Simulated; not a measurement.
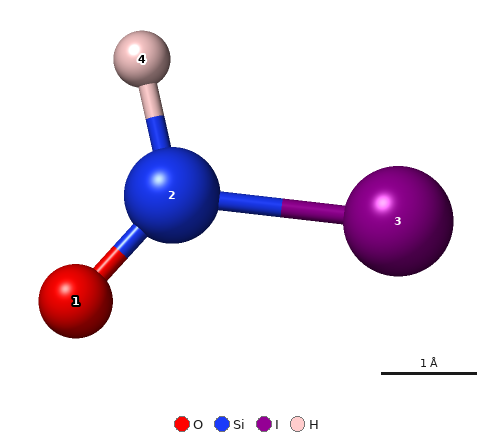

**Figure 1.** The input geometry (ball-and-stick view, seen on its broad side; atoms are numbered from 1 in the order of the input).

**Single-point calculation of SiHIO**

System: SiHIO.
Method: RKS wB97M-V/def2-TZVPP.

The geometry comes from this level: PBE0-D4/def2-TZVP.

**Input file**
```yaml
crystal:
  periodic: [false, false, false]
  atoms:
    - {symbol: O, position_ang: [-1.618023, -0.338661, 0.422953]}
    - {symbol: Si, position_ang: [-0.242982, 0.086847, -0.041364]}
    - {symbol: I, position_ang: [1.819180, -0.976003, 0.557710]}
    - {symbol: H, position_ang: [0.041824, 1.227816, -0.939298]}
basis:
  gaussian: {orbitals: def2-TZVPP}
hamiltonian: {xc: {name: wB97M-V}}
```

Run as:
```bash
dft run in.yaml --threads 2 --pin off --events-out ev --progress --plain --max-ram 4352MiB
```

**Log**
```
Functional definition: wB97M-V
  name "wB97M-V"
  cite "Mardirossian & Head-Gordon, J. Chem. Phys. 144, 214110 (2016) doi:10.1063/1.4952647"
  cite "Becke, J. Chem. Phys. 107, 8554 (1997) doi:10.1063/1.475007"
  cite "Vydrov & Van Voorhis, J. Chem. Phys. 133, 244103 (2010) doi:10.1063/1.3521275"
  # Of w^i u^j: cxij and so on, Table III.
  parameter omega = 0.3/bohr
  parameter cx = 0.15
  parameter cx01 = 1.007
  parameter cx10 = 0.259
  parameter css00 = 0.443
  parameter css04 = -1.437
  parameter css10 = -4.535
  parameter css20 = -3.390
  parameter css43 = 4.278
  parameter cos00 = 1.000
  parameter cos10 = 1.358
  parameter cos20 = 2.924
  parameter cos21 = -8.812
  parameter cos60 = -1.390
  parameter cos61 = 9.142
  parameter b = 6.0
  parameter c = 0.01
  gx(w, u) = 1 - cx + cx01*u + cx10*w
  gss(w, u) = css00 + css04*u^4 + css10*w + css20*w^2 + css43*w^4*u^3
  gos(w, u) = cos00 + cos10*w + (cos20 + cos21*u)*w^2 + (cos60 + cos61*u)*w^6
  exchange = spin_sum(e_x_unif_sr(omega)*gx(b97_w, b97_u_x)) + cx*exact_x_sr(omega) + exact_x_lr(omega)
  correlation = spin_sum(e_c_pw_mod_same_spin*gss(b97_w, b97_u_same))
      + integral(e_c_pw_mod_opposite_spin*gos(b97_w_opposite, b97_u_opposite)) + vv10(b, c)
890 factors; their error is unknown
172 factors; integrals over basis functions are off by at most 6.8e-5 eV
mean field evaluation 1: about -18035.4986 eV, gradient 6.1e1 eV
mean field evaluation 2: about -18013.8981 eV, gradient 1.2e2 eV
mean field evaluation 4: about -18042.3921 eV, gradient 1.9e0 eV
mean field evaluation 8: about -18042.5719 eV, gradient 4.2e-1 eV
mean field evaluation 16: about -18042.5721 eV, gradient 6.8e-5 eV
mean field -18042.57206720 eV, -663.0522937749 hartree, gradient 6.8e-5 eV, S^2 0.000000; 0 other end points of the search recorded, 0 dependent functions left out
reference -18042.57210597 eV, -663.0522951998 hartree; 24, 24 occupied and 113, 113 virtual orbitals, 890 factors
Total energy: -18042.57210597 eV, -663.0522951998 hartree
```

**Key numbers**

- outcome: converged
- total energy: −18042.5721 eV
- SCF solution under orbital rotations: stable
- hardware: 2 threads of Arm Neoverse V2, 108 GiB of memory available, shared host
- wall time: 6 s (CPU time 12 s)
- peak memory: 0.32 GiB
